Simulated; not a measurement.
**SiCl (doublet): PBE, r2SCAN, B97M-V, PBE0, B3LYP over a scan of the distance Si1–Cl2, cc-pVTZ**

Aim: run SiCl (doublet) with these functionals over a scan of the distance Si1–Cl2, and hold them against the top wave-function level at the same points.

Program: an electronic-structure code, Gaussian basis. Level of theory: cc-pVTZ, all electrons in the functionals. These are calculated values, not measurements.

Plan: PBE, r2SCAN, B97M-V, PBE0, B3LYP, at 1.856 Å; 2.067 Å; 2.287 Å; 2.803 Å; 3.776 Å; 5.675 Å.

3 further runs of the same task are left out: 3 for a known fault of the program. Runs told in other sessions of the task aren't counted.

## 1. The geometry

The geometry derives from a PBE0/def2-TZVP stationary point (not a proven minimum). One bond is set to the value named and the two fragments are kept rigid.

2 atoms, charge 0, spin multiplicity 2.

Atoms are counted from 1 here; the program's logs count them from 0.

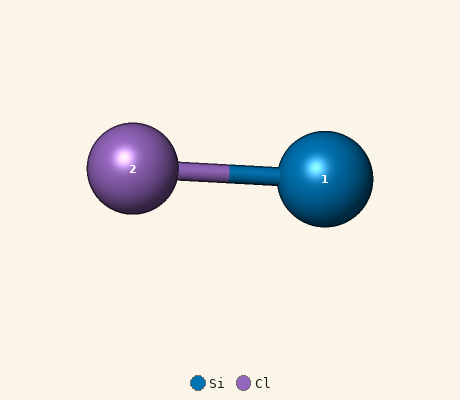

The structure; silicon blue, chlorine purple; atoms are numbered from 1 in the order of the file.

No dispersion term is added; B97M-V holds VV10 nonlocal correlation. B3LYP takes the VWN-RPA correlation.

The geometry shown and the zero of energy belong to the point 2.067 Å. The yardstick, UCCSDT(Q), and other wave-function levels (R restricted, U unrestricted, valence and pair active spaces) come from earlier runs.

## 2. PBE, 1.856 Å

File in.yaml:

```yaml
crystal:
  periodic: [false, false, false]
  atoms:
    - {symbol: Si, position_ang: [0.000000, 0.000000, 0.000000]}
    - {symbol: Cl, position_ang: [0.000000, 0.000000, 1.856000]}
basis:
  gaussian: {orbitals: cc-pVTZ}
magnetization: {spin_polarized: true, initial_magnetization: 1}
hamiltonian: {xc: {name: PBE}}
output: {orbitals: {seedname: orbitals}}
```

Run with:

```sh
$ dft run in.yaml --threads 1 --pin off --events-out ev --progress --plain --max-ram 4096MiB --backend cpu
```

The log of the run (excerpt; [...] marks lines left out):

```text
Functional definition: PBE
  name "PBE"
  cite "Perdew, Burke & Ernzerhof, Phys. Rev. Lett. 77, 3865 (1996) doi:10.1103/PhysRevLett.77.3865"
  parent pbe
[...]
548 factors; their error is unknown
[...]
mean field -20390.48446405 eV, -749.3364828872 hartree, gradient 1.5e-5 eV, S^2 0.755156; 1 other end points of the search recorded, 0 dependent functions left out
reference -20390.48449023 eV, -749.3364838492 hartree; 16, 15 occupied and 52, 53 virtual orbitals, 548 factors
Total energy: -20390.48449023 eV, -749.3364838492 hartree
```

Wall time 1.3 s (1 thread of AMD EPYC 7R13, shared host); peak memory 0.25 GiB.

From the report: ⟨S²⟩ of the determinant 0.755 (pure doublet: 0.75).

## 3. PBE, 2.067 Å

in.yaml: that of step 2 with these lines changed.

```diff
@@ -4,3 +4,3 @@
     - {symbol: Si, position_ang: [0.000000, 0.000000, 0.000000]}
-    - {symbol: Cl, position_ang: [0.000000, 0.000000, 1.856000]}
+    - {symbol: Cl, position_ang: [0.000000, 0.000000, 2.067100]}
 basis:
```

Launched as before.

The log of the run (excerpt; [...] marks lines left out):

```text
Functional definition: PBE
  name "PBE"
  cite "Perdew, Burke & Ernzerhof, Phys. Rev. Lett. 77, 3865 (1996) doi:10.1103/PhysRevLett.77.3865"
  parent pbe
[...]
548 factors; their error is unknown
[...]
mean field -20391.10288413 eV, -749.3592094059 hartree, gradient 1.4e-5 eV, S^2 0.755132; 1 other end points of the search recorded, 0 dependent functions left out
reference -20391.10291069 eV, -749.3592103818 hartree; 16, 15 occupied and 52, 53 virtual orbitals, 548 factors
Total energy: -20391.10291069 eV, -749.3592103818 hartree
```

It took 1.2 s on 1 thread of AMD EPYC 7R13, shared host; peak memory 0.25 GiB.

From the report: ⟨S²⟩ of the determinant 0.755 (pure doublet: 0.75).

## 4. PBE, 2.287 Å

in.yaml: that of step 3 with these lines changed.

```diff
@@ -4,3 +4,3 @@
     - {symbol: Si, position_ang: [0.000000, 0.000000, 0.000000]}
-    - {symbol: Cl, position_ang: [0.000000, 0.000000, 2.067100]}
+    - {symbol: Cl, position_ang: [0.000000, 0.000000, 2.287000]}
 basis:
```

The command is unchanged.

The log of the run (excerpt; [...] marks lines left out):

```text
Functional definition: PBE
  name "PBE"
  cite "Perdew, Burke & Ernzerhof, Phys. Rev. Lett. 77, 3865 (1996) doi:10.1103/PhysRevLett.77.3865"
  parent pbe
[...]
548 factors; their error is unknown
[...]
mean field -20390.90033825 eV, -749.3517659822 hartree, gradient 5.8e-6 eV, S^2 0.755214; 1 other end points of the search recorded, 0 dependent functions left out
reference -20390.90036542 eV, -749.3517669805 hartree; 16, 15 occupied and 52, 53 virtual orbitals, 548 factors
Total energy: -20390.90036542 eV, -749.3517669805 hartree
```

Wall time 1.3 s (1 thread of AMD EPYC 7R13, shared host); peak memory 0.25 GiB.

From the report: ⟨S²⟩ of the determinant 0.755 (pure doublet: 0.75).

From 2.067 Å: +0.203 eV.

## 5. PBE, 2.803 Å

in.yaml: that of step 4 with these lines changed.

```diff
@@ -4,3 +4,3 @@
     - {symbol: Si, position_ang: [0.000000, 0.000000, 0.000000]}
-    - {symbol: Cl, position_ang: [0.000000, 0.000000, 2.287000]}
+    - {symbol: Cl, position_ang: [0.000000, 0.000000, 2.803000]}
 basis:
```

Same command.

The log of the run (excerpt; [...] marks lines left out):

```text
Functional definition: PBE
  name "PBE"
  cite "Perdew, Burke & Ernzerhof, Phys. Rev. Lett. 77, 3865 (1996) doi:10.1103/PhysRevLett.77.3865"
  parent pbe
[...]
548 factors; their error is unknown
[...]
mean field -20389.58961381 eV, -749.3035977473 hartree, gradient 8.6e-5 eV, S^2 0.758243; 6 other end points of the search recorded, 0 dependent functions left out
reference -20389.58964150 eV, -749.3035987649 hartree; 16, 15 occupied and 52, 53 virtual orbitals, 548 factors
Total energy: -20389.58964150 eV, -749.3035987649 hartree
```

Wall time 3.9 s (1 thread of AMD EPYC 7R13, shared host); peak memory 0.25 GiB.

From the report: ⟨S²⟩ of the determinant 0.758 (pure doublet: 0.75).

From 2.067 Å: +1.513 eV.

## 6. PBE, 3.776 Å

in.yaml: that of step 5 with these lines changed.

```diff
@@ -4,3 +4,3 @@
     - {symbol: Si, position_ang: [0.000000, 0.000000, 0.000000]}
-    - {symbol: Cl, position_ang: [0.000000, 0.000000, 2.803000]}
+    - {symbol: Cl, position_ang: [0.000000, 0.000000, 3.776000]}
 basis:
```

Launched as before.

The log of the run (excerpt; [...] marks lines left out):

```text
Functional definition: PBE
  name "PBE"
  cite "Perdew, Burke & Ernzerhof, Phys. Rev. Lett. 77, 3865 (1996) doi:10.1103/PhysRevLett.77.3865"
  parent pbe
[...]
548 factors; their error is unknown
[...]
mean field -20387.77361596 eV, -749.2368610573 hartree, gradient 7.1e-6 eV, S^2 1.048504; 8 other end points of the search recorded, 0 dependent functions left out
reference -20387.77364648 eV, -749.2368621788 hartree; 16, 15 occupied and 52, 53 virtual orbitals, 548 factors
Total energy: -20387.77364648 eV, -749.2368621788 hartree
```

Wall time 7.5 s (1 thread of AMD EPYC 7R13, shared host); peak memory 0.25 GiB.

From the report: ⟨S²⟩ of the determinant 1.049 (pure doublet: 0.75).

From 2.067 Å: +3.329 eV.

## 7. PBE, 5.675 Å

in.yaml: that of step 6 with these lines changed.

```diff
@@ -4,3 +4,3 @@
     - {symbol: Si, position_ang: [0.000000, 0.000000, 0.000000]}
-    - {symbol: Cl, position_ang: [0.000000, 0.000000, 3.776000]}
+    - {symbol: Cl, position_ang: [0.000000, 0.000000, 5.675000]}
 basis:
```

The command is unchanged.

The log of the run (excerpt; [...] marks lines left out):

```text
Functional definition: PBE
  name "PBE"
  cite "Perdew, Burke & Ernzerhof, Phys. Rev. Lett. 77, 3865 (1996) doi:10.1103/PhysRevLett.77.3865"
  parent pbe
[...]
548 factors; their error is unknown
[...]
mean field -20387.04568760 eV, -749.2101101835 hartree, gradient 1.3e-6 eV, S^2 1.450965; 19 other end points of the search recorded, 0 dependent functions left out
reference -20387.04572424 eV, -749.2101115298 hartree; 16, 15 occupied and 52, 53 virtual orbitals, 548 factors
Total energy: -20387.04572424 eV, -749.2101115298 hartree
```

Run time: 22 s. Hardware: 1 thread of AMD EPYC 7R13, shared host; peak memory 0.25 GiB.

From the report: ⟨S²⟩ of the determinant 1.451 (pure doublet: 0.75). The determinant of PBE (⟨S²⟩ 1.45) is far from a pure spin state, so its energy mixes those of several spin states; that is harmless only where they are near-degenerate.

From 2.067 Å: +4.057 eV.

## 8. r2SCAN, 1.856 Å

File in.yaml:

```yaml
crystal:
  periodic: [false, false, false]
  atoms:
    - {symbol: Si, position_ang: [0.000000, 0.000000, 0.000000]}
    - {symbol: Cl, position_ang: [0.000000, 0.000000, 1.856000]}
basis:
  gaussian: {orbitals: cc-pVTZ}
magnetization: {spin_polarized: true, initial_magnetization: 1}
hamiltonian: {xc: {name: r2SCAN}}
output: {forces: true}
```

Same command.

The log of the run (excerpt; [...] marks lines left out):

```text
Functional definition: r2SCAN
  name "r2SCAN"
  cite "Furness, Kaplan, Ning, Perdew & Sun, J. Phys. Chem. Lett. 11, 8208 (2020) doi:10.1021/acs.jpclett.0c02405"
  cite "Furness, Kaplan, Ning, Perdew & Sun, J. Phys. Chem. Lett. 11, 9248 (2020) doi:10.1021/acs.jpclett.0c03077"
  parent r2scan
[...]
548 factors; their error is unknown
[...]
mean field -20398.00291873 eV, -749.6127810003 hartree, gradient 3.7e-5 eV, S^2 0.760816; 3 other end points of the search recorded, 0 dependent functions left out
[...]
reference -20398.00292713 eV, -749.6127813092 hartree; 16, 15 occupied and 52, 53 virtual orbitals, 548 factors
Total energy: -20398.00292713 eV, -749.6127813092 hartree
Atom 0 at     0.000000     0.000000     0.000000 Å, force    -0.000000    -0.000000    -6.071081 eV/Å
Atom 1 at     0.000000     0.000000     1.856000 Å, force     0.000000     0.000000     6.071081 eV/Å
Dipole moment:     0.000000     0.000000     0.124854 e Å
```

Wall time 3.2 s (1 thread of AMD EPYC 7R13, shared host); peak memory 0.25 GiB.

From the report: ⟨S²⟩ of the determinant 0.761 (pure doublet: 0.75).

## 9. r2SCAN, 2.067 Å

in.yaml: that of step 8 with these lines changed.

```diff
@@ -4,3 +4,3 @@
     - {symbol: Si, position_ang: [0.000000, 0.000000, 0.000000]}
-    - {symbol: Cl, position_ang: [0.000000, 0.000000, 1.856000]}
+    - {symbol: Cl, position_ang: [0.000000, 0.000000, 2.067100]}
 basis:
```

Launched as before.

The log of the run (excerpt; [...] marks lines left out):

```text
Functional definition: r2SCAN
  name "r2SCAN"
  cite "Furness, Kaplan, Ning, Perdew & Sun, J. Phys. Chem. Lett. 11, 8208 (2020) doi:10.1021/acs.jpclett.0c02405"
  cite "Furness, Kaplan, Ning, Perdew & Sun, J. Phys. Chem. Lett. 11, 9248 (2020) doi:10.1021/acs.jpclett.0c03077"
  parent r2scan
[...]
548 factors; their error is unknown
[...]
mean field -20398.57252502 eV, -749.6337136454 hartree, gradient 4.3e-5 eV, S^2 0.760676; 1 other end points of the search recorded, 0 dependent functions left out
[...]
reference -20398.57253361 eV, -749.6337139611 hartree; 16, 15 occupied and 52, 53 virtual orbitals, 548 factors
Total energy: -20398.57253361 eV, -749.6337139611 hartree
Atom 0 at     0.000000     0.000000     0.000000 Å, force     0.000000    -0.000000    -0.214991 eV/Å
Atom 1 at     0.000000     0.000000     2.067100 Å, force    -0.000000     0.000000     0.214991 eV/Å
Dipole moment:     0.000000    -0.000000    -0.136785 e Å
```

Wall time 3 s (1 thread of AMD EPYC 7R13, shared host); peak memory 0.25 GiB.

From the report: ⟨S²⟩ of the determinant 0.761 (pure doublet: 0.75).

## 10. r2SCAN, 2.287 Å

in.yaml: that of step 9 with these lines changed.

```diff
@@ -4,3 +4,3 @@
     - {symbol: Si, position_ang: [0.000000, 0.000000, 0.000000]}
-    - {symbol: Cl, position_ang: [0.000000, 0.000000, 2.067100]}
+    - {symbol: Cl, position_ang: [0.000000, 0.000000, 2.287000]}
 basis:
```

Launched as before.

The log of the run (excerpt; [...] marks lines left out):

```text
Functional definition: r2SCAN
  name "r2SCAN"
  cite "Furness, Kaplan, Ning, Perdew & Sun, J. Phys. Chem. Lett. 11, 8208 (2020) doi:10.1021/acs.jpclett.0c02405"
  cite "Furness, Kaplan, Ning, Perdew & Sun, J. Phys. Chem. Lett. 11, 9248 (2020) doi:10.1021/acs.jpclett.0c03077"
  parent r2scan
[...]
548 factors; their error is unknown
[...]
mean field -20398.32267874 eV, -749.6245319640 hartree, gradient 2.5e-5 eV, S^2 0.760386; 1 other end points of the search recorded, 0 dependent functions left out
[...]
reference -20398.32268750 eV, -749.6245322858 hartree; 16, 15 occupied and 52, 53 virtual orbitals, 548 factors
Total energy: -20398.32268750 eV, -749.6245322858 hartree
Atom 0 at     0.000000     0.000000     0.000000 Å, force    -0.000000    -0.000000     2.090445 eV/Å
Atom 1 at     0.000000     0.000000     2.287000 Å, force     0.000000    -0.000000    -2.090445 eV/Å
Dipole moment:    -0.000000    -0.000000    -0.410183 e Å
```

Wall time 3.1 s (1 thread of AMD EPYC 7R13, shared host); peak memory 0.25 GiB.

From the report: ⟨S²⟩ of the determinant 0.760 (pure doublet: 0.75).

From 2.067 Å: +0.250 eV.

## 11. r2SCAN, 2.803 Å

in.yaml: that of step 10 with these lines changed.

```diff
@@ -4,3 +4,3 @@
     - {symbol: Si, position_ang: [0.000000, 0.000000, 0.000000]}
-    - {symbol: Cl, position_ang: [0.000000, 0.000000, 2.287000]}
+    - {symbol: Cl, position_ang: [0.000000, 0.000000, 2.803000]}
 basis:
```

Launched as before.

The log of the run (excerpt; [...] marks lines left out):

```text
Functional definition: r2SCAN
  name "r2SCAN"
  cite "Furness, Kaplan, Ning, Perdew & Sun, J. Phys. Chem. Lett. 11, 8208 (2020) doi:10.1021/acs.jpclett.0c02405"
  cite "Furness, Kaplan, Ning, Perdew & Sun, J. Phys. Chem. Lett. 11, 9248 (2020) doi:10.1021/acs.jpclett.0c03077"
  parent r2scan
[...]
548 factors; their error is unknown
[...]
mean field -20396.93035939 eV, -749.5733651715 hartree, gradient 2.4e-5 eV, S^2 0.760446; 4 other end points of the search recorded, 0 dependent functions left out
[...]
reference -20396.93036855 eV, -749.5733655082 hartree; 16, 15 occupied and 52, 53 virtual orbitals, 548 factors
Total energy: -20396.93036855 eV, -749.5733655082 hartree
Atom 0 at     0.000000     0.000000     0.000000 Å, force     0.000000     0.000000     2.756774 eV/Å
Atom 1 at     0.000000     0.000000     2.803000 Å, force    -0.000000     0.000000    -2.756774 eV/Å
Dipole moment:    -0.000000     0.000000    -0.978015 e Å
```

It took 6 s on 1 thread of AMD EPYC 7R13, shared host; peak memory 0.25 GiB.

From the report: ⟨S²⟩ of the determinant 0.760 (pure doublet: 0.75).

From 2.067 Å: +1.642 eV.

## 12. r2SCAN, 3.776 Å

File in.yaml:

```yaml
crystal:
  periodic: [false, false, false]
  atoms:
    - {symbol: Si, position_ang: [0.000000, 0.000000, 0.000000]}
    - {symbol: Cl, position_ang: [0.000000, 0.000000, 3.776000]}
basis:
  gaussian: {orbitals: cc-pVTZ}
magnetization: {spin_polarized: true, initial_magnetization: 1}
hamiltonian: {xc: {name: r2SCAN}}
```

Same command.

The log of the run (excerpt; [...] marks lines left out):

```text
Functional definition: r2SCAN
  name "r2SCAN"
  cite "Furness, Kaplan, Ning, Perdew & Sun, J. Phys. Chem. Lett. 11, 8208 (2020) doi:10.1021/acs.jpclett.0c02405"
  cite "Furness, Kaplan, Ning, Perdew & Sun, J. Phys. Chem. Lett. 11, 9248 (2020) doi:10.1021/acs.jpclett.0c03077"
  parent r2scan
[...]
548 factors; their error is unknown
[...]
mean field -20395.06351913 eV, -749.5047600575 hartree, gradient 1.0e-5 eV, S^2 1.169813; 10 other end points of the search recorded, 0 dependent functions left out
reference -20395.06352952 eV, -749.5047604392 hartree; 16, 15 occupied and 52, 53 virtual orbitals, 548 factors
Total energy: -20395.06352952 eV, -749.5047604392 hartree
```

It took 21 s on 1 thread of AMD EPYC 7R13, shared host; peak memory 0.25 GiB.

From the report: ⟨S²⟩ of the determinant 1.170 (pure doublet: 0.75).

From 2.067 Å: +3.509 eV.

[end of part 1 of 3]
